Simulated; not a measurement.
## Sr2CeO4 (Pbam):P_O, thermodynamic levels from a 84-atom cell

Aim: at which Fermi levels does P_O in Sr2CeO4 (Pbam) change its charge? The model is a cell of 84 host atoms with 1 O taken out and 1 P put in.

Main program and level: unnamed code; place-levels on PBEsol+U runs: charge-transition levels and formation energies with image-charge correction and potential alignment at the atomic sites; PAW set soft_1.

In doubt: a part-filled 4f shell, where there is one, can sit in one of many states (in some of the runs), so energies may not be the lowest and differences between runs may mislead; derivatives with an open 4f shell can jump between states (in some of the runs), which bears on forces and vibrations.

**1. Set-up**

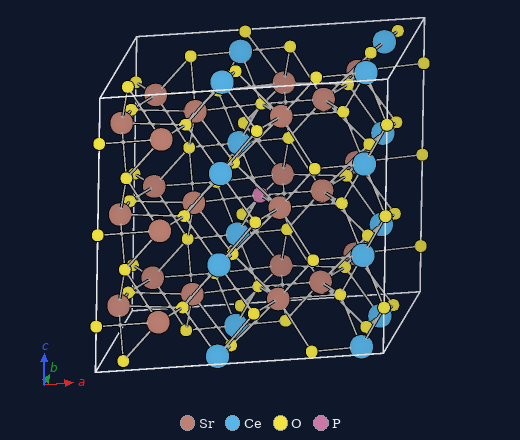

The cell as given, slightly off an axis (strontium pink, cerium blue, oxygen yellow, phosphorus pink). Some periodic images of atoms are drawn too.

The cell holds 84 atoms: 24 Sr, 12 Ce, 47 O and 1 P. Cell: a = 11.962 Å, b = 11.962 Å, c = 10.769 Å, α = 90.0°, β = 90.0°, γ = 61.0°. It derives from Sr2CeO4 (space group Pbam). Nearest the centre at fractional (0.593, 0.365, 0.500): P48 at 0.00 Å, Ce68 at 2.31 Å, Ce40 at 2.31 Å, Sr32 at 2.47 Å, Sr30 at 2.61 Å, O45 at 2.91 Å, Sr35 at 3.05 Å, O84 at 3.08 Å.

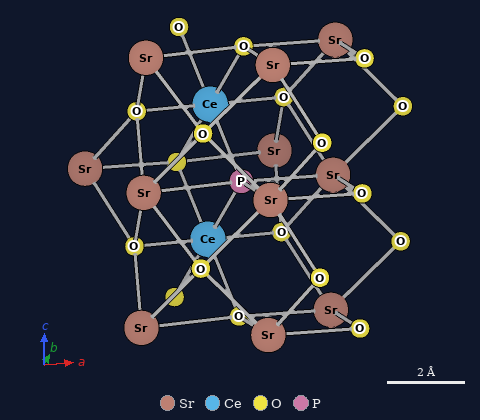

The atoms within 5 Å of the centre.

Coordinates:

```xyz
84
Lattice="6.0726 10.3059 0.0000 -6.0726 10.3059 0.0000 0.0000 0.0000 10.7687" Properties=species:S:1:pos:R:3 pbc="T T T"
Sr   -3.4172   12.1492    1.7948
Sr    2.6554   12.1492    1.7948
Sr   -2.6554    8.4627    1.7948
Sr    3.4172    8.4627    1.7948
Sr   -0.3809    3.3097    1.7948
Sr   -0.3809   13.6157    1.7948
Sr    0.3809    6.9962    1.7948
Sr    0.3809   17.3022    1.7948
Ce   -3.0363    5.1530    0.0000
Ce    3.0363    5.1530    0.0000
Ce    0.0000    0.0000    0.0000
Ce    0.0000   10.3059    0.0000
O     1.6495    4.7188    1.7948
O     1.6495   15.0247    1.7948
O    -1.6495    5.5872    1.7948
O    -1.6495   15.8931    1.7948
O    -1.3867   10.7402    1.7948
O     4.6858   10.7402    1.7948
O    -4.6858    9.8717    1.7948
O     1.3867    9.8717    1.7948
O    -2.1606   13.4490    0.0000
O     3.9119   13.4490    0.0000
O    -3.9119    7.1628    0.0000
O     2.1606    7.1628    0.0000
O    -0.8756    8.2961    0.0000
O    -0.8756   18.6020    0.0000
O     0.8756    2.0099    0.0000
O     0.8756   12.3158    0.0000
Sr   -3.4172   12.1492    5.3843
Sr    2.6554   12.1492    5.3843
Sr   -2.6554    8.4627    5.3843
Sr    3.4172    8.4627    5.3843
Sr   -0.3809    3.3097    5.3843
Sr   -0.3809   13.6157    5.3843
Sr    0.3809    6.9962    5.3843
Sr    0.3809   17.3022    5.3843
Ce   -3.0363    5.1530    3.5896
Ce    3.0363    5.1530    3.5896
Ce    0.0000    0.0000    3.5896
Ce    0.0000   10.3059    3.5896
O     1.6495    4.7188    5.3843
O     1.6495   15.0247    5.3843
O    -1.6495    5.5872    5.3843
O    -1.6495   15.8931    5.3843
O    -1.3867   10.7402    5.3843
O     4.6858   10.7402    5.3843
O    -4.6858    9.8717    5.3843
P     1.3867    9.8717    5.3843
O    -2.1606   13.4490    3.5896
O     3.9119   13.4490    3.5896
O    -3.9119    7.1628    3.5896
O     2.1606    7.1628    3.5896
O    -0.8756    8.2961    3.5896
O    -0.8756   18.6020    3.5896
O     0.8756    2.0099    3.5896
O     0.8756   12.3158    3.5896
Sr   -3.4172   12.1492    8.9739
Sr    2.6554   12.1492    8.9739
Sr   -2.6554    8.4627    8.9739
Sr    3.4172    8.4627    8.9739
Sr   -0.3809    3.3097    8.9739
Sr   -0.3809   13.6157    8.9739
Sr    0.3809    6.9962    8.9739
Sr    0.3809   17.3022    8.9739
Ce   -3.0363    5.1530    7.1791
Ce    3.0363    5.1530    7.1791
Ce    0.0000    0.0000    7.1791
Ce    0.0000   10.3059    7.1791
O     1.6495    4.7188    8.9739
O     1.6495   15.0247    8.9739
O    -1.6495    5.5872    8.9739
O    -1.6495   15.8931    8.9739
O    -1.3867   10.7402    8.9739
O     4.6858   10.7402    8.9739
O    -4.6858    9.8717    8.9739
O     1.3867    9.8717    8.9739
O    -2.1606   13.4490    7.1791
O     3.9119   13.4490    7.1791
O    -3.9119    7.1628    7.1791
O     2.1606    7.1628    7.1791
O    -0.8756    8.2961    7.1791
O    -0.8756   18.6020    7.1791
O     0.8756    2.0099    7.1791
O     0.8756   12.3158    7.1791
```

Known beforehand: the electronic dielectric constant, (4.10, 4.32, 4.46), and the static one, (13.22, 16.58, 16.61), from a response run on this crystal (DFPT, PBEsol+U) at that run's own cell.

The cell's shortest repeat is 10.8 Å.

**2. What was run first**

A transition level is the Fermi level at which two charge states cost the same, so each charge needs its own total energy, at its own relaxed structure.

Random displacements of about 0.05 Å break the site symmetry at the start, so that the relaxation can reach a distorted minimum if there is one. Forces are taken at the zone centre alone. The cell holds 1 electron more than the neutral one, with a uniform background that keeps it neutral on the whole.

One state's input; the others differ in charge, spin, start and seed, and in occupations where the table says so.

The input, qm1.relax/input.yaml:

```yaml
crystal:
  lattice:
    - [6.07255357, 10.30594626, 0.0]
    - [-6.07255357, 10.30594626, 0.0]
    - [0.0, 0.0, 3.58955518]
  atoms:
    - { symbol: Sr, position: [0.308063, 0.87079, 0.5] }
    - { symbol: Sr, position: [0.808063, 0.37079, 0.5] }
    - { symbol: Sr, position: [0.191937, 0.62921, 0.5] }
    - { symbol: Sr, position: [0.691937, 0.12921, 0.5] }
    - { symbol: Sr, position: [0.12921, 0.191937, 0.5] }
    - { symbol: Sr, position: [0.62921, 0.691937, 0.5] }
    - { symbol: Sr, position: [0.37079, 0.308063, 0.5] }
    - { symbol: Sr, position: [0.87079, 0.808063, 0.5] }
    - { symbol: Ce, position: [0.0, 0.5, 0.0] }
    - { symbol: Ce, position: [0.5, 0.0, 0.0] }
    - { symbol: Ce, position: [0.0, 0.0, 0.0] }
    - { symbol: Ce, position: [0.5, 0.5, 0.0] }
    - { symbol: O, position: [0.364753, 0.093115, 0.5] }
    - { symbol: O, position: [0.864753, 0.593115, 0.5] }
    - { symbol: O, position: [0.135247, 0.406885, 0.5] }
    - { symbol: O, position: [0.635247, 0.906885, 0.5] }
    - { symbol: O, position: [0.406885, 0.635247, 0.5] }
    - { symbol: O, position: [0.906885, 0.135247, 0.5] }
    - { symbol: O, position: [0.093115, 0.864753, 0.5] }
    - { symbol: O, position: [0.593115, 0.364753, 0.5] }
    - { symbol: O, position: [0.474589, 0.830391, 0.0] }
    - { symbol: O, position: [0.974589, 0.330391, 0.0] }
    - { symbol: O, position: [0.025411, 0.669609, 0.0] }
    - { symbol: O, position: [0.525411, 0.169609, 0.0] }
    - { symbol: O, position: [0.330391, 0.474589, 0.0] }
    - { symbol: O, position: [0.830391, 0.974589, 0.0] }
    - { symbol: O, position: [0.169609, 0.025411, 0.0] }
    - { symbol: O, position: [0.669609, 0.525411, 0.0] }
  supercell: [1, 1, 3]
  defects: [{ substitution: { at: 47, symbol: P } }]
total_charge: -1
basis:
  ecutwfc: 420
  xc_grid: 2
hamiltonian:
  xc: pbesol
  hubbard:
    sites: [{ species: Ce, l: f, u_eff: 5.0 }]
    projectors: ortho-atomic
  pseudopotentials: { kind: paw, paw: { folder: soft_1 }, xc_functional: pbe }
kpoints:
  mp_grid: { grid: [1, 1, 1] }
scf:
  occupations: { method: fixed }
  max_iter: 80
output:
  forces: true
  charged_corrections:
    epsilon: [4.1, 4.32, 4.46]
    static_epsilon: [13.22, 16.58, 16.61]
    defect_position: [0.593115, 0.364753, 0.5]
relax:
  f_tol: 0.02
  max_steps: 60
  random_displacement: { amplitude: 0.05, seed: 4217 }
checkpoint:
  write: "../qm1.relax.run"
  compress: false
  write_wavefunctions: true
  write_every: 100000
```

Started as:

```
> dft run input.yaml --threads 4 --pin off --max-ram 17899MiB --backend cpu --events-out ev --progress --plain --runs-dir out
```

The energy is taken again at one point at (¼, ¼, ¼), on the same structure.

The run of this state that the levels use, under PBEsol+U (5 eV):

The input, qm1.semi/input.yaml:

```yaml
crystal:
  checkpoint: "../qm1.relax.run"
  host: checkpoint
total_charge: -1
basis:
  ecutwfc: 420
  xc_grid: 2
hamiltonian:
  xc: pbesol
  hubbard:
    sites: [{ species: Ce, l: f, u_eff: 5.0 }]
    projectors: ortho-atomic
  pseudopotentials: { kind: paw, paw: { folder: soft_1 }, xc_functional: pbe }
kpoints:
  mp_grid: { grid: [1, 1, 1], shift: [0.25, 0.25, 0.25] }
scf:
  occupations: { method: fixed }
  max_iter: 80
output:
  forces: true
  charged_corrections:
    epsilon: [4.1, 4.32, 4.46]
    static_epsilon: [13.22, 16.58, 16.61]
    defect_position: [0.593115, 0.364753, 0.5]
  eigenvalues: true
  eigenstates: { localisation: true }
  populations: true
checkpoint:
  read: "../qm1.relax.run"
  write: "../qm1.semi.run"
  compress: false
  write_wavefunctions: false
  write_every: 100000
```

Relaxations under PBEsol+U (5 eV) (U: Ce f 5.0 eV) at the zone centre alone; times on 4 threads of Arm Neoverse V1, shared host:

| charge | moment (μB) | occupations | outcome | steps | largest displacement against the far atoms (Å) | time |
| --- | --- | --- | --- | --- | --- | --- |
| −1 | 0 | fixed | converged | 8 | 0.52 | 2.7 min |
| 0 | 1 | fixed | converged | 13 | 0.55 | 11 min |

Single points under PBEsol+U (5 eV) (U: Ce f 5.0 eV) at one point at (¼, ¼, ¼); times on 4 threads of Arm Neoverse V1, shared host:

| charge | moment (μB) | occupations | outcome | time |
| --- | --- | --- | --- | --- |
| −1 | 0 | fixed | converged | 74 s |
| 0 | 1 | fixed | converged | 2.8 min |

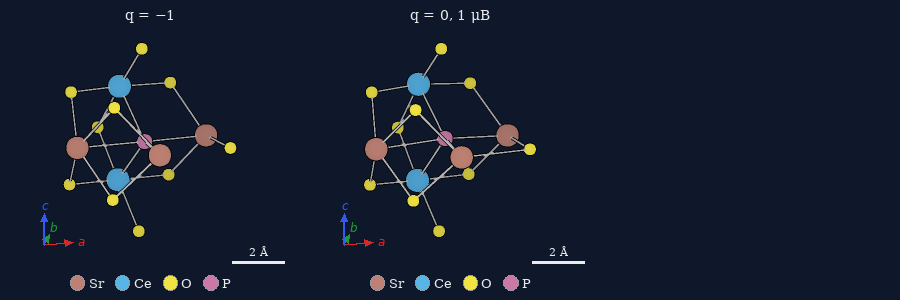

The structures near the centre after relaxation with PBEsol+U (5 eV), by charge.

Distances (Å) from P48 to the nearest atoms after relaxation with PBEsol+U (5 eV):

| charge | moment (μB) | 1. | 2. | 3. | 4. | 5. | 6. |
| --- | --- | --- | --- | --- | --- | --- | --- |
| −1 | 0 | Ce 2.66 | Ce 2.66 | Sr 2.68 | Sr 2.78 | Sr 3.00 | O 3.24 |
| 0 | 1 | Sr 2.69 | Ce 2.70 | Ce 2.77 | Sr 2.81 | Sr 3.03 | O 3.11 |

**3. Levels against the band edges, PBEsol+U (5 eV)**

A charged cell interacts with its images and the background, and its potential has another zero than the host's. place-levels removes the first by a point-charge model, screened by the static dielectric constant since the ions have relaxed around the charge, and the second by comparing potentials at atoms far from the defect.

The host is a run of the defect-free crystal in the same cutoffs, grids and k-points, so that basis and sampling errors cancel in part in the differences. The host is run in a cell of 28 atoms on a matching mesh. Its band edges are searched through the zone by a band path, so the gap is smaller than, or equal to, that on the mesh.

The input, levels.semi.yaml:

```yaml
host:
  run: host.semi.run
states: [qm1.semi.run, q0_M1.semi.run]
geometry_from:
  qm1.semi.run: qm1.relax.run
  q0_M1.semi.run: q0_M1.relax.run
  host.semi.run: host.relax.run
```

Started as:

```
> dft place-levels levels.semi.yaml -- --threads 4 --pin off --max-ram 17899MiB
```

Numbers of over 12 decimals in the logs are rounded to 6 here.

The program printed:

```text
(0/-1) 1.336 eV above the valence edge, 1.445 eV under the conduction edge
  edges by pbesol, gap 2.782 eV; the host is sampled to repeats of 12.15 Å
  the defect's cells are sampled to repeats of 12.15 Å, like sampling
  charge 0: +0.000 eV for its dipole among its images, +0.000 omitted
  charge -1: -188836.1145 eV with its correction of +0.018 eV, at epsilon [13.22, 16.58, 16.61], aligned at sites: +0.1031 eV, mean over 41 atomic sites at or beyond 5.38 Å from the host's site at [0.5928, 0.3649, 0.5000] by the defect at [0.5931, 0.3648, [...]
  of states[1] (q0_M1.semi.run): its displacements don't fall off away from the defect: farther atoms stand 0.032 Å off the host's places. [...]
  of states[0] (qm1.semi.run): how wide its charge is, is not read beside other atoms or cores, and a band state would take no correction. [...]
```

Run time: 0.25 s. Hardware: 4 threads of Arm Neoverse V1, shared host.

Levels between the charges placed, in eV above the valence top:

|  | gap (eV) | (0/−1) |
| --- | --- | --- |
| PBEsol+U (5 eV) | 2.78 | 1.34 |

Corrections by state:

| charge | moment (μB) | image terms and alignment (eV) | band filling (eV) | ε used | over the lowest of its charge, as the program ranks them, band filling apart (eV) |
| --- | --- | --- | --- | --- | --- |
| 0 | 1.0 | 0.000 | - | - | 0.000 |
| −1 | 0.0 | 0.018 | - | principal values (13.22, 16.58, 16.61) | 0.000 |

From the program's caveats on the states, each cut to its opening words:

- charge 0 (1 μB): its displacements don't fall off away from the defect: farther atoms stand 0.032 Å off the host's places
- charge −1: how wide its charge is, is not read beside other atoms or cores, and a band state would take no correction
- charge −1: its displacements don't fall off away from the defect: farther atoms stand 0.03 Å off the host's places

Charge transition levels, in eV, zero at the valence-band top of the host:

|  | conduction bottom | valence top |
| --- | --- | --- |
| P_O | 2.78 | 0.00 |

|  | level | energy (eV) |
| --- | --- | --- |
| P_O | (0/−1) | 1.34 |

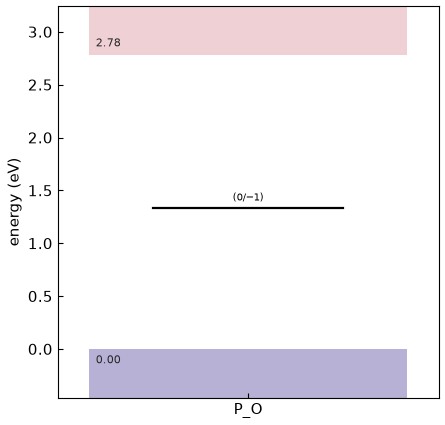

Charge transition levels. Shaded: valence and conduction bands.

**4. Outcome**

```json
{"gap of the host": "2.78 eV (PBEsol+U (5 eV))", "level (0/minus 1)": "1.34 eV above the valence top", "lowest of the charges placed, just above the valence top (0.02 eV)": "0", "lowest of the charges placed, just below the conduction bottom (0.02 eV)": "−1"}
```

**Reading.** Of the charges placed (−1 and 0), the lowest changes at 1.34 eV (0/−1) above the valence top, in a gap of 2.78 eV. Charges above 0 and below −1 were not placed, so these runs say nothing of levels that involve them. States placed: 0 at 1 μB; −1 at 0 μB. Other spin states or structures, where not listed, weren't placed. Keep in mind: one k-point off the zone centre stands for the whole zone; gap and trapping depend on the U chosen (Ce f 5.0 eV); spin–orbit coupling, which can matter with heavy atoms, is left out.

[Logs are printed without paths, hosts, clocks, repeated set-up lines and the standing remarks that a program may print on its own settings, such as how far it seeks lower states.]

[Hosts, paths, dates, database ids (printed as entryN), source tags and the programs' standing remarks are cut or masked in the printed files.]

[Where a table of states has a column of steps, it counts the stored structures, which are thinned; the runs took as many ionic steps or more.]

[A defect's name tells the site on which it was built; relaxed atoms can leave that site.]

[For some hosts the program warned that the k-mesh of the response run may be too coarse for force constants and the static dielectric constant; such warnings are not shown here.]
